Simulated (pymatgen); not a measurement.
# X-ray and neutron powder patterns of Si₃N₄

Si₃N₄ in the hexagonal space group P6₃, a = 7.595 Å and c = 2.902 Å. The two patterns below are simulations from the same structure, for Cu Kα radiation (1.5418 Å) and neutrons of 1.225 Å (without magnetic scattering). The axis Q = 4π sin θ/λ doesn’t depend on the wavelength, so lines of the same planes stand at the same place.

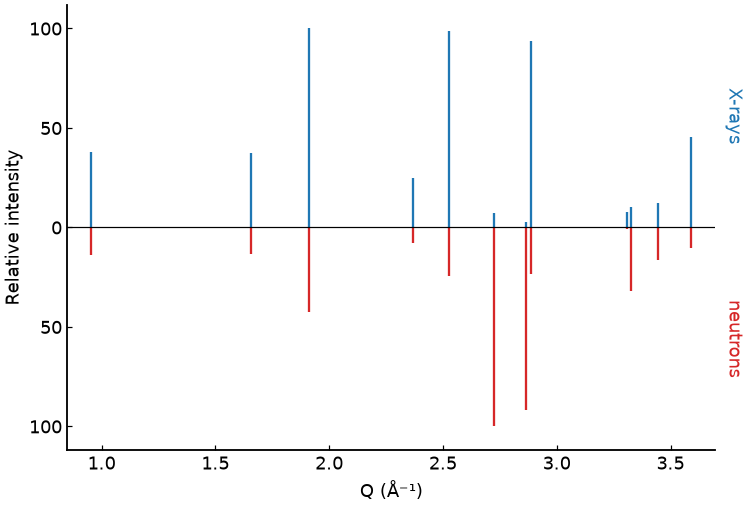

In the range that both cover, (200) (d = 3.289 Å) is the strongest line with X-rays and (111) (d = 2.306 Å) with neutrons. (111) goes from 7 % with X-rays to 100 % with neutrons. (120) goes from 99 % with X-rays to 25 % with neutrons. X-rays scatter from electrons, so Si with 14 of them outweighs N with 7, and the atoms' scattering falls off towards high Q. Neutrons scatter from nuclei, without such a fall-off, and with scattering lengths that have nothing to do with the number of electrons: 4.1 fm for Si and 9.4 fm for N. Both patterns are scaled to their strongest line in the range shown; lines under about 0.5 % are missing.

Wall times of the underlying runs (pymatgen, Si3N4), all on 1 thread of Arm Neoverse N1, shared host:

| run | wall time |
| --- | --- |
| X-ray powder pattern | 2.5 s |
| neutron powder pattern | 2.2 s |
